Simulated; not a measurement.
# How the lattice of BaOsO₃ takes up heat

BaOsO₃, cubic, space group Pm3̄m (No. 221); a = 3.986 Å. The phonons behind the curve were computed with PBEsol by density-functional perturbation theory on 4 × 4 × 4 wavevectors, at the computed lattice constants.

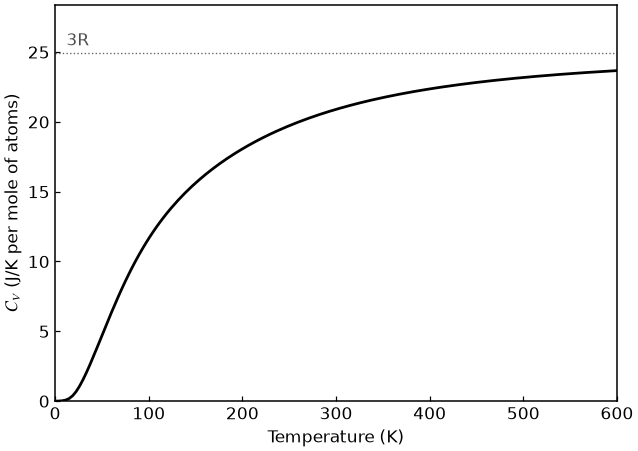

At 300 K the heat capacity is 20.9 J/K per mole of atoms, 84 % of the classical 3R = 24.9. Half of 3R is reached at 108 K and 90 % at 409 K. The highest phonon frequency is 743 cm⁻¹, which corresponds to 1069 K: far below that temperature the stiffest modes are hardly excited. The calculation is harmonic and at constant volume, so a measured heat capacity at constant pressure lies somewhat higher at high temperature.

The structure is taken as given: this run doesn't tell whether it is the form that the compound takes at room conditions.

The run (DFPT phonons, PBEsol, BaOsO3, 5 atoms, k-mesh 12×12×12, cutoff 420 eV, q-mesh 4×4×4) took 50 min on 4 threads of Arm Neoverse V1, shared host.
